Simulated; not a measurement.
# Br_C in SiC (P6_3mc), charge +1

One charge state (+1) of a substitutional impurity in SiC (P6_3mc), run in a cell of 108 host atoms with 1 C taken out and 1 Br put in.

Method: plane-wave PAW DFT, r2SCAN; relaxation and single points of a defect supercell at fixed charge in a uniform background.

## 1. The starting structure

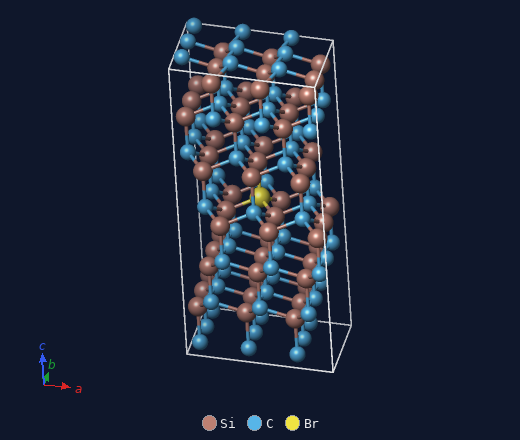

Start, viewed slightly off an axis; silicon pink, carbon blue, bromine yellow. Bonds to atoms that aren't drawn are left out. Some periodic images of atoms are drawn too.

The cell holds 108 atoms: 54 Si, 53 C and 1 Br. Its edges and angles: a = 9.236 Å, b = 9.236 Å, c = 15.108 Å, α = 90.0°, β = 90.0°, γ = 120.0°. It derives from SiC (space group P6_3mc). Nearest the centre at fractional (0.556, 0.444, 0.542): Br59 at 0.00 Å, Si89 at 1.89 Å, Si53 at 1.89 Å, Si101 at 1.89 Å, Si51 at 1.89 Å, C23 at 3.08 Å, C47 at 3.08 Å, C11 at 3.08 Å. The cell carries charge +1.

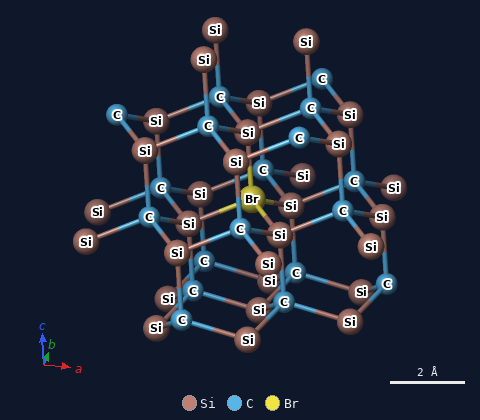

The atoms within 5 Å of the centre.

Screening for the image-charge correction: ε∞ = (7.09, 7.09, 7.35), ε0 = (10.43, 10.43, 10.95), computed on the host (DFPT, PBEsol, on the r2SCAN cell), and a cell off the functional's own equilibrium shifts the ionic part.

The cell's shortest repeat is 9.2 Å.

## 2. Relaxing the atoms, r2SCAN

Random displacements of about 0.05 Å break the site symmetry at the start, so that the relaxation can reach a distorted minimum if there is one. Forces are taken at one point at (¼, ¼, ¼). The cell holds 1 electron fewer than the neutral one, with a uniform background that keeps it neutral on the whole.

qp1.relax/input.yaml

```yaml
crystal:
  lattice:
    - [9.23599493, 0.0, 0.0]
    - [-4.61799746, 7.99860624, 0.0]
    - [0.0, 0.0, 15.1078644]
  atoms:
    - { symbol: Si, position: [0.11111111, 0.22222222, 0.8329854] }
    - { symbol: Si, position: [0.22222222, 0.11111111, 0.3329854] }
    - { symbol: Si, position: [0.22222222, 0.11111111, 0.66650102] }
[... 1 atom line left out ...]
    - { symbol: Si, position: [0.0, 0.0, 0.49972248] }
[... 3 atom lines left out ...]
    - { symbol: C, position: [0.11111111, 0.22222222, 0.70799668] }
[... 1 atom line left out ...]
    - { symbol: C, position: [0.22222222, 0.11111111, 0.54152848] }
[... 2 atom lines left out ...]
    - { symbol: Si, position: [0.22222222, 0.44444444, 0.3329854] }
    - { symbol: Si, position: [0.22222222, 0.44444444, 0.66650102] }
[... 1 atom line left out ...]
    - { symbol: Si, position: [0.0, 0.33333333, 0.49972248] }
[... 5 atom lines left out ...]
    - { symbol: C, position: [0.22222222, 0.44444444, 0.54152848] }
[... 5 atom lines left out ...]
    - { symbol: Si, position: [0.0, 0.66666667, 0.49972248] }
[... 2 atom lines left out ...]
    - { symbol: C, position: [0.0, 0.66666667, 0.37436694] }
[... 4 atom lines left out ...]
    - { symbol: Si, position: [0.44444444, 0.22222222, 0.8329854] }
    - { symbol: Si, position: [0.55555556, 0.11111111, 0.3329854] }
    - { symbol: Si, position: [0.55555556, 0.11111111, 0.66650102] }
[... 1 atom line left out ...]
    - { symbol: Si, position: [0.33333333, 0.0, 0.49972248] }
[... 2 atom lines left out ...]
    - { symbol: C, position: [0.33333333, 0.0, 0.37436694] }
    - { symbol: C, position: [0.44444444, 0.22222222, 0.70799668] }
[... 1 atom line left out ...]
    - { symbol: C, position: [0.55555556, 0.11111111, 0.54152848] }
[... 1 atom line left out ...]
    - { symbol: Si, position: [0.44444444, 0.55555556, 0.8329854] }
    - { symbol: Si, position: [0.55555556, 0.44444444, 0.3329854] }
    - { symbol: Si, position: [0.55555556, 0.44444444, 0.66650102] }
[... 1 atom line left out ...]
    - { symbol: Si, position: [0.33333333, 0.33333333, 0.49972248] }
[... 2 atom lines left out ...]
    - { symbol: C, position: [0.33333333, 0.33333333, 0.37436694] }
    - { symbol: C, position: [0.44444444, 0.55555556, 0.70799668] }
[... 1 atom line left out ...]
    - { symbol: Br, position: [0.55555556, 0.44444444, 0.54152848] }
[... 2 atom lines left out ...]
    - { symbol: Si, position: [0.55555556, 0.77777778, 0.3329854] }
    - { symbol: Si, position: [0.55555556, 0.77777778, 0.66650102] }
[... 1 atom line left out ...]
    - { symbol: Si, position: [0.33333333, 0.66666667, 0.49972248] }
[... 2 atom lines left out ...]
    - { symbol: C, position: [0.33333333, 0.66666667, 0.37436694] }
[... 2 atom lines left out ...]
    - { symbol: C, position: [0.55555556, 0.77777778, 0.54152848] }
[... 5 atom lines left out ...]
    - { symbol: Si, position: [0.66666667, 0.0, 0.49972248] }
[... 3 atom lines left out ...]
    - { symbol: C, position: [0.77777778, 0.22222222, 0.70799668] }
[... 3 atom lines left out ...]
    - { symbol: Si, position: [0.77777778, 0.55555556, 0.8329854] }
    - { symbol: Si, position: [0.88888889, 0.44444444, 0.3329854] }
    - { symbol: Si, position: [0.88888889, 0.44444444, 0.66650102] }
[... 1 atom line left out ...]
    - { symbol: Si, position: [0.66666667, 0.33333333, 0.49972248] }
[... 2 atom lines left out ...]
    - { symbol: C, position: [0.66666667, 0.33333333, 0.37436694] }
    - { symbol: C, position: [0.77777778, 0.55555556, 0.70799668] }
[... 1 atom line left out ...]
    - { symbol: C, position: [0.88888889, 0.44444444, 0.54152848] }
[... 2 atom lines left out ...]
    - { symbol: Si, position: [0.88888889, 0.77777778, 0.3329854] }
    - { symbol: Si, position: [0.88888889, 0.77777778, 0.66650102] }
[... 1 atom line left out ...]
    - { symbol: Si, position: [0.66666667, 0.66666667, 0.49972248] }
[... 2 atom lines left out ...]
    - { symbol: C, position: [0.66666667, 0.66666667, 0.37436694] }
    - { symbol: C, position: [0.77777778, 0.88888889, 0.70799668] }
[... 1 atom line left out ...]
    - { symbol: C, position: [0.88888889, 0.77777778, 0.54152848] }
    - { symbol: C, position: [0.77777778, 0.88888889, 0.04152848] }
  host:
    repeats: [3, 3, 1]
    atoms:
      - { symbol: Si, position: [0.33333333, 0.66666667, 0.8329854] }
      - { symbol: Si, position: [0.66666667, 0.33333333, 0.3329854] }
      # ... 10 more atoms of the perfect host
total_charge: 1
basis:
  ecutwfc: 500
  xc_grid: 2
hamiltonian:
  xc: r2scan
  pseudopotentials: { kind: paw, paw: { folder: soft_1 } }
kpoints:
  mp_grid: { grid: [1, 1, 1], shift: [0.25, 0.25, 0.25] }
scf:
  occupations: { method: fixed }
  max_iter: 60
output:
  forces: true
  charged_corrections:
    epsilon: [7.09, 7.09, 7.35]
    static_epsilon: [10.43, 10.43, 10.95]
    defect_position: [0.555556, 0.444444, 0.541528]
relax:
  f_tol: 0.02
  max_steps: 80
  random_displacement: { amplitude: 0.05, seed: 746 }
checkpoint:
  write: "../qp1.relax.run"
  compress: false
  write_wavefunctions: true
  write_every: 100000
```

Launch:

```console
$ dft run input.yaml --threads 8 --pin off --max-ram 15073MiB --backend cpu --events-out ev --progress --plain --runs-dir out
```

Numbers of over 12 decimals in the logs are rounded to 6 here.

The log of the run:

```text
[... repeated set-up lines and file paths are left out, and long positions are rounded to six places ...]
Engine: dft, aarch64-unknown-linux-gnu
Pseudopotentials: kind: paw
Pseudopotential: Si, paw, valence charge 4, recommended cutoff 500 eV (meta_gga), soft_1/Si.paw
Pseudopotential: C, paw, valence charge 4, recommended cutoff 500 eV (meta_gga), soft_1/C.paw
Pseudopotential: Br, paw, valence charge 7, recommended cutoff 500 eV (meta_gga), soft_1/Br.paw
Functional definition: r2SCAN
  parameter k0 = 0.174
  parameter k1 = 0.065
  parameter a1 = 4.9479
  exchange = r2scan_x(k0 = k0, k1 = k1, a1 = a1)
  correlation = r2scan_c
Crystal: 108 atoms, lattice volume = 1116.095 Å³
Basis set: ecut = 500 eV, 28399 PW (Γ), exchange–correlation on 144×144×240 points (8 copies of the dense FFT grid, shifted against one another)
Bands: 325, of which v1, the nominal top of the filled ones, is band 217 counted from 1 (216 counted from 0)
Symmetry: 1 space group operations
k-points: 1
Non-local potential: Si, projectors of the file, l = 0: 2, l = 1: 2, l = 2: 1
Non-local potential: C, projectors of the file, l = 0: 2, l = 1: 2, l = 2: 1
Non-local potential: Br, projectors of the file, l = 0: 2, l = 1: 2, l = 2: 2
PAW form: soft (Blöchl's): semilocal exchange-correlation on the pseudo side does not see the compensation charge
PAW frozen core: Si, regenerated for the run's functional (the file was generated under x = pbe(κ = 0.804, μ = 0.219515), c = pbe(β = 0.066725))
PAW frozen core: C, regenerated for the run's functional (the file was generated under x = pbe(κ = 0.804, μ = 0.219515), c = pbe(β = 0.066725))
PAW frozen core: Br, regenerated for the run's functional (the file was generated under x = pbe(κ = 0.804, μ = 0.219515), c = pbe(β = 0.066725))
PAW one-centre angular grid: Si, 302 points (default); XC on 160 Gauss nodes
PAW one-centre angular grid: C, 302 points (default); XC on 219 of its mesh's 2255 points in the sphere
PAW one-centre angular grid: Br, 302 points (default); XC on 160 Gauss nodes
Initial density: superposition of atomic densities (chi_scale 0.1, normalization cell, long waves kept (reshape's long-wave potential 0.29 eV rms))
Initial wavefunctions: pseudopotential atomic-orbital guess
Functional: x = r2scan, c = r2scan; τ floored in thin density (d = 2e-4 eV/Å³)
SCF iter   1: F=—  HF=-50733.967474 eV  |F-HF|=—  |Δ(HF+E_count)|=         —  Δρ=1.35e-1  dr2=2.96e2  dr2_τ=2.77e1  ethr=3.10e-3  ⟨swp⟩=5.0  Hψ=1111  notcnv=0  defer=104
preconditioner: auto → Resta (q_TF=auto, 2.331 Å⁻¹)  ε∞=3.9  [insulator: Δε(μ)=0.053 eV  Ē_g=13.716 eV  n_scr=244 (ndim 8)  ℏωp=23.2 eV  f_vac=0.000  ε∞_Penn≈3.9]
SCF iter   2: F=—  HF=-50664.244571 eV  |F-HF|=—  |Δ(HF+E_count)|=    6.97e1  Δρ=4.93e-2  dr2=2.71e1  dr2_τ=3.15e0  ethr=3.10e-3  ⟨swp⟩=5.0  Hψ=706  notcnv=0  defer=104
SCF iter   3: F=—  HF=-50665.041555 eV  |F-HF|=—  |Δ(HF+E_count)|=   7.97e-1  Δρ=2.07e-2  dr2=3.28e0  dr2_τ=8.36e-2  ethr=3.10e-3  ⟨swp⟩=3.0  Hψ=522  notcnv=0  defer=104
SCF iter   4: F=—  HF=-50665.694571 eV  |F-HF|=—  |Δ(HF+E_count)|=   6.53e-1  Δρ=4.57e-3  dr2=2.92e-1  dr2_τ=1.64e-2  ethr=7.56e-4  ⟨swp⟩=4.0  Hψ=559  notcnv=0  defer=105
SCF iter   5: F=—  HF=-50665.716641 eV  |F-HF|=—  |Δ(HF+E_count)|=   2.21e-2  Δρ=9.38e-4  dr2=1.07e-2  dr2_τ=7.65e-4  ethr=6.72e-5  ⟨swp⟩=5.0  Hψ=521  notcnv=0  defer=106
SCF iter   6: F=—  HF=-50665.718427 eV  |F-HF|=—  |Δ(HF+E_count)|=   1.79e-3  Δρ=4.76e-4  dr2=3.10e-3  dr2_τ=1.66e-4  ethr=2.47e-6  ⟨swp⟩=3.0  Hψ=447  notcnv=0  defer=106
SCF iter   7: F=—  HF=-50665.717996 eV  |F-HF|=—  |Δ(HF+E_count)|=   4.32e-4  Δρ=1.37e-4  dr2=2.40e-4  dr2_τ=2.14e-5  ethr=7.13e-7  ⟨swp⟩=2.0  Hψ=542  notcnv=0  defer=106
SCF iter   8: F=—  HF=-50665.718010 eV  |F-HF|=—  |Δ(HF+E_count)|=   1.40e-5  Δρ=3.27e-5  dr2=1.28e-5  dr2_τ=9.11e-7  ethr=5.52e-8  ⟨swp⟩=2.0  Hψ=347  notcnv=0  defer=106
SCF iter   9: F=-50665.718014 eV  HF=-50665.718014 eV  |F-HF|=7.00e-8  |Δ(HF+E_count)|=   4.60e-6  Δρ=8.60e-6  dr2=1.03e-6  dr2_τ=6.52e-8  ethr=2.30e-9  ⟨swp⟩=6.0  Hψ=982  notcnv=0
SCF 1 converged in 9 iterations: F = -50665.718014 eV  dr2 = 1.03e-6
  greatest PAW one-centre occupation: 0.950 electrons in one spin orbital (limit 2), on the Br atom at site 58 (counted from 0), in its partial waves of l = 0
relax step   1: F+E_penalty+E_count = -50665.71801410 eV  Δ(F+E_penalty+E_count) = +0.000e0 eV  max|allowed force component| = 1.730e1 eV/Å  Δτ_max = 0.0000 Å  (9 SCF iters, dr2 threshold 1.00e-5 eV, accepted)
[... the SCF cycles and remarks between the steps are left out from here to the last step ...]
relax step   2: F+E_penalty+E_count = -50675.10791969 eV  Δ(F+E_penalty+E_count) = -9.390e0 eV  max|allowed force component| = 6.925e0 eV/Å  Δτ_max = 0.1949 Å  (6 SCF iters, dr2 threshold 1.00e-4 eV, accepted)
relax step   3: F+E_penalty+E_count = -50680.16314331 eV  Δ(F+E_penalty+E_count) = -5.055e0 eV  max|allowed force component| = 3.013e0 eV/Å  Δτ_max = 0.1971 Å  (6 SCF iters, dr2 threshold 1.00e-4 eV, accepted)
relax step   4: F+E_penalty+E_count = -50680.91900499 eV  Δ(F+E_penalty+E_count) = -7.559e-1 eV  max|allowed force component| = 9.687e-1 eV/Å  Δτ_max = 0.1693 Å  (6 SCF iters, dr2 threshold 1.00e-4 eV, accepted)
relax step   5: F+E_penalty+E_count = -50681.06606606 eV  Δ(F+E_penalty+E_count) = -1.471e-1 eV  max|allowed force component| = 2.187e-1 eV/Å  Δτ_max = 0.0333 Å  (5 SCF iters, dr2 threshold 9.70e-5 eV, accepted)
relax step   6: F+E_penalty+E_count = -50681.07530055 eV  Δ(F+E_penalty+E_count) = -9.234e-3 eV  max|allowed force component| = 1.117e-1 eV/Å  Δτ_max = 0.0113 Å  (5 SCF iters, dr2 threshold 2.99e-6 eV, accepted)
relax step   7: F+E_penalty+E_count = -50681.07815158 eV  Δ(F+E_penalty+E_count) = -2.851e-3 eV  max|allowed force component| = 6.137e-2 eV/Å  Δτ_max = 0.0123 Å  (5 SCF iters, dr2 threshold 7.79e-7 eV, accepted)
relax step   8: F+E_penalty+E_count = -50681.07864250 eV  Δ(F+E_penalty+E_count) = -4.909e-4 eV  max|allowed force component| = 1.383e-2 eV/Å  Δτ_max = 0.0060 Å  (4 SCF iters, dr2 threshold 9.82e-7 eV, accepted)
iter 1 solved again at ethr=1.31e-10 eV; its pass at ethr=3.10e-3 eV (dr2=5.68e-7 eV) is discarded
SCF iter   1: F=—  HF=-50681.078643 eV  |F-HF|=—  |Δ(HF+E_count)|=         —  Δρ=5.93e-6  dr2=5.68e-7  dr2_τ=1.30e-8  ethr=1.31e-10  ⟨swp⟩=1.0  Hψ=732  notcnv=0  defer=105
SCF iter   2: F=—  HF=-50681.078643 eV  |F-HF|=—  |Δ(HF+E_count)|=   7.92e-8  Δρ=3.68e-6  dr2=1.47e-7  dr2_τ=2.09e-9  ethr=1.31e-10  ⟨swp⟩=3.0  Hψ=385  notcnv=0  defer=105
SCF iter   3: F=-50681.078643 eV  HF=-50681.078643 eV  |F-HF|=3.78e-9  |Δ(HF+E_count)|=   7.39e-8  Δρ=1.71e-6  dr2=4.44e-8  dr2_τ=4.87e-10  ethr=2.30e-11  ⟨swp⟩=4.0  Hψ=926  notcnv=0
SCF 9 converged in 3 iterations: F = -50681.078643 eV  dr2 = 4.44e-8
relax step   9: F+E_penalty+E_count = -50681.07864273 eV  Δ(F+E_penalty+E_count) = -2.316e-7 eV  max|allowed force component| = 1.392e-2 eV/Å  Δτ_max = 0.0000 Å  (3 SCF iters, accepted)
NSCF: frozen V_eff on 1 k-points
the band table was solved once a step of the walk had ended and its energy, with any forces and stress, was formed, with the checks that follow a solve (1758 applications of the Hamiltonian). They found nothing against the state; [...]
iter 1 solved again at ethr=1.02e-11 eV; its pass at ethr=3.10e-3 eV (dr2=4.44e-8 eV) is discarded
SCF iter   1: F=—  HF=-50681.078643 eV  |F-HF|=—  |Δ(HF+E_count)|=         —  Δρ=1.71e-6  dr2=4.44e-8  dr2_τ=4.88e-10  ethr=1.02e-11  ⟨swp⟩=1.0  Hψ=903  notcnv=0
SCF iter   2: F=-50681.078643 eV  HF=-50681.078643 eV  |F-HF|=7.50e-9  |Δ(HF+E_count)|=   1.14e-8  Δρ=1.11e-6  dr2=1.39e-8  dr2_τ=1.68e-10  ethr=1.02e-11  ⟨swp⟩=4.0  Hψ=710  notcnv=0
SCF 10 converged in 2 iterations: F = -50681.078643 eV  dr2 = 1.39e-8
NSCF: frozen V_eff on 1 k-points
the band table was solved once a step of the walk had ended and its energy, with any forces and stress, was formed, with the checks that follow a solve (1060 applications of the Hamiltonian). They found nothing against the state; [...]
SCF converged after 2 iterations
Free energy (F): -50681.078643 eV
Harris-Foulkes:  -50681.078643 eV  (|F-HF|=7.50e-9)
Internal energy: -50681.078643 eV  (E = F + TS)
E sigma→0 (E₀):  -50681.078643 eV
Fermi energy:    11.499691 eV
--- Per-component energies (eV) ---
  E_band       = 1408.152920
  E_kinetic    = 7265.161155
  E_local      = -5120.940971  (includes V_loc(G=0)·N_el)
  E_nonlocal   = 2411.127110
  E_hartree    = 1736.593774
  E_xc         = -5614.079271
  E_vxc        = -6416.827481  (∫ρ·V_xc dr)
  E_paw        = -35709.966403  (= ΣΔE_a)
  E_vpaw       = -502.075043  (= ΣTr[D̂ρ^β])
  E_aug_tail   = 0.000795  (compensation charges beyond the density's cutoff)
  E_vtau       = 298.519785  (kinetic-family band-sum trace: ∫τ·v_τ [+ j·A + Jᵃ·Aᵃ] dr)
  E_ewald      = -15643.376236
  E_core_change = -5.598597  (= ΣΔE_core)
  E_smearing   = -0.000000  (= −TS)
  E_closure    = -0.000000  (closes the sum)
  E_deformation_potential = 18.219463  (in the stress; not in F)
  Σ components = -50681.078643   (vs F -50681.078643, Δ=0.00e0)
--- Forces (eV/Å), atoms counted from 1 ---
  atom   1  Si    -0.00581914     0.00404489    -0.00126785
  atom   2  Si    -0.00311365    -0.00446340    -0.00016842
  [... 8 atoms left out ...]
  atom  11  C     -0.00087215     0.00031892     0.00517817
  [... 11 atoms left out ...]
  atom  23  C      0.00860470     0.00240958     0.00309495
  [... 23 atoms left out ...]
  atom  47  C      0.00473094    -0.00201443    -0.00564161
  [... 3 atoms left out ...]
  atom  51  Si     0.00415986    -0.00085817    -0.01326541
  [... 1 atom left out ...]
  atom  53  Si    -0.00838509     0.00056669    -0.01356198
  [... 5 atoms left out ...]
  atom  59  Br     0.00711264    -0.00382261     0.00681489
  [... 11 atoms left out ...]
  atom  71  C      0.00971240    -0.00661371     0.00213981
  [... 17 atoms left out ...]
  atom  89  Si    -0.01390954     0.00402897     0.01171810
  [... 11 atoms left out ...]
  atom 101  Si    -0.01199420     0.00297013    -0.00792846
  [... 5 atoms left out ...]
  atom 107  C      0.00296024    -0.00139141     0.00054560
  [... 1 atom left out ...]
  max |Σ_I F_I| component: 2.55e-2 eV/Å
--- Charged-cell corrections in eV (Makov–Payne, q = +1.000 e, ε = [10.430, 10.430, 10.950]) ---
  F (periodic)     = -50681.078643  (uncorrected; the corrections below are reported, never added to it)
  E_corr1          = +0.166523  (monopole, q²α_M/2ε̄L, of the cell on which ε is isotropic)
  F Makov-Payne    = -50680.912120  (F + E_corr1; no measured alignment; for a localised charge, not one spread in a band: unchecked)
  no potential alignment in this run, which stands beside a crystal: run the host's input off dft write-host-input, and read the two finished runs by dft place-levels (neither reads a slab, a wire or a sheet, whose cell leaves a vacuum)
--- Band table (eV) ---
  k-point 0: bands = ["-9.1947", "-6.3378", "-6.0570", "-5.9242", [... 317 left out ...] "18.2323", "18.2682", "18.3117", "18.3284"]
--- Relaxed structure (9 steps of the walk, 9 accepted, 0 SCFs on fresh bases) ---
  F+E_penalty+E_count = -50681.07864273 eV   max|allowed force component| = 1.392e-2 eV/Å
  atoms:
    - { symbol: Si, position: [0.111882, 0.220624, 0.833497] }
    - { symbol: Si, position: [0.220160, 0.108922, 0.329154] }
    [... 8 atoms left out ...]
    - { symbol: C, position: [0.219639, 0.104957, 0.542963] }
    [... 11 atoms left out ...]
    - { symbol: C, position: [0.220245, 0.445629, 0.542259] }
    [... 23 atoms left out ...]
    - { symbol: C, position: [0.553711, 0.108049, 0.541533] }
    [... 3 atoms left out ...]
    - { symbol: Si, position: [0.556558, 0.443265, 0.702769] }
    [... 1 atom left out ...]
    - { symbol: Si, position: [0.275123, 0.303083, 0.488473] }
    [... 5 atoms left out ...]
    - { symbol: Br, position: [0.553387, 0.447487, 0.543211] }
    [... 11 atoms left out ...]
    - { symbol: C, position: [0.553999, 0.779628, 0.542402] }
    [... 17 atoms left out ...]
    - { symbol: Si, position: [0.689110, 0.310430, 0.490250] }
    [... 11 atoms left out ...]
    - { symbol: Si, position: [0.697963, 0.726948, 0.488152] }
    [... 5 atoms left out ...]
    - { symbol: C, position: [0.895077, 0.780024, 0.543234] }
    [... 1 atom left out ...]
```

The job ended after 2.8 min (8 threads of Arm Neoverse V1, shared host; peak memory 3.2 GiB).

Relaxation path:

```
step  energy less that of the first step (eV)  largest force component (eV/Å)
   1                                   0.0000                         17.3041
   2                                  -9.3899                          6.9251
   3                                 -14.4451                          3.0134
   4                                 -15.2010                          0.9687
   5                                 -15.3481                          0.2187
   6                                 -15.3573                          0.1116
   7                                 -15.3601                          0.0614
   8                                 -15.3606                          0.0138
   9                                 -15.3606                          0.0139
```

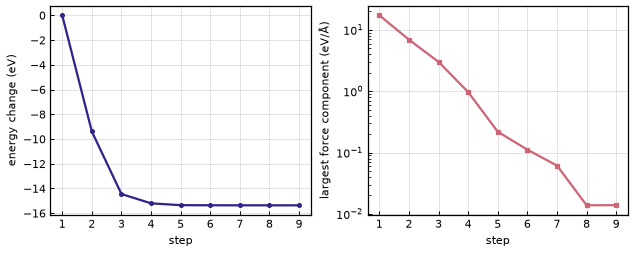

Energy and largest force along the relaxation.

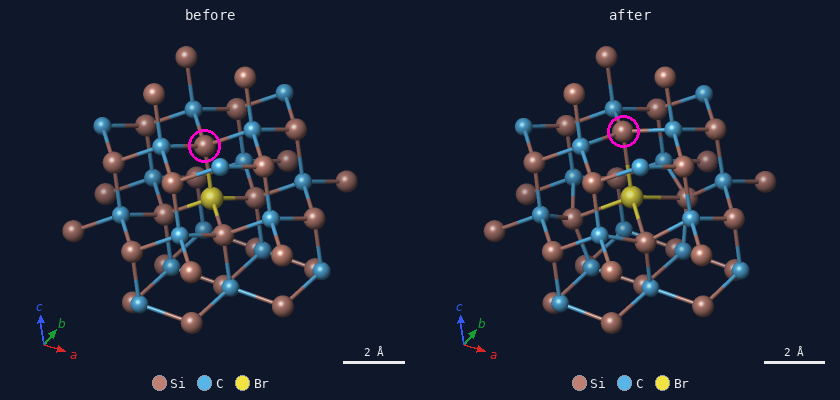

Before and after: the atoms that start within 5 Å of the centre. Si51, which moves most, is ringed if it is among them.

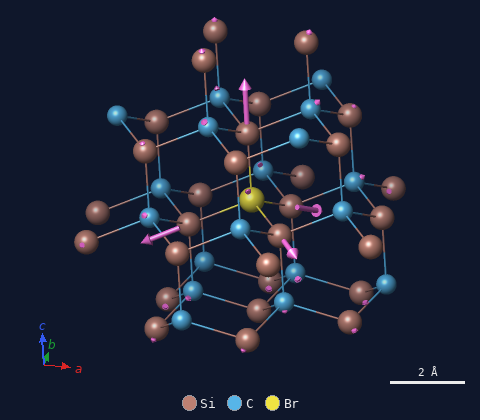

Displacements in the relaxation from the typed sites near the centre, exaggerated, the mean shift taken out; the longest in the cell stands for 0.55 Å.

The atoms that moved most (Å, from the sites as typed, ahead of the random displacement, the mean shift of all atoms taken out):

```
 atom      dx      dy      dz  length
 Si51   0.012  -0.007   0.551   0.551
Si101   0.007   0.485  -0.172   0.514
 Si53  -0.401  -0.239  -0.167   0.496
 Si89   0.310  -0.181  -0.141   0.385
  C93   0.045   0.018   0.045   0.066
  C45   0.006  -0.048   0.045   0.066
 C104  -0.011   0.037  -0.051   0.064
  C56  -0.037  -0.007  -0.050   0.063
```

The largest force component ends at 0.0139 eV/Å, within the tolerance of 0.02 eV/Å. The energy fell by 15.36 eV, counted from the randomly displaced start.

Neighbours of Br59 at the end:

```
 atom  distance (Å)
 Si89         2.324
 Si53         2.375
Si101         2.385
 Si51         2.411
  C71         3.065
  C23         3.068
  C57         3.083
 C107         3.114
  C11         3.124
  C95         3.131
  C93         3.133
  C47         3.137
  C45         3.137
 C104         3.159
  C56         3.162
  C92         3.172
```

[end of part 1 of 2]

[Logs are printed without paths, hosts, clocks, repeated set-up lines and the standing remarks that a program may print on its own settings, such as how far it seeks lower states.]

[Hosts, paths, dates, database ids (printed as entryN), source tags and the programs' standing remarks are cut or masked in the printed files.]

[A defect's name tells the site on which it was built; relaxed atoms can leave that site.]

[For some hosts the program warned that the k-mesh of the response run may be too coarse for force constants and the static dielectric constant; such warnings are not shown here.]
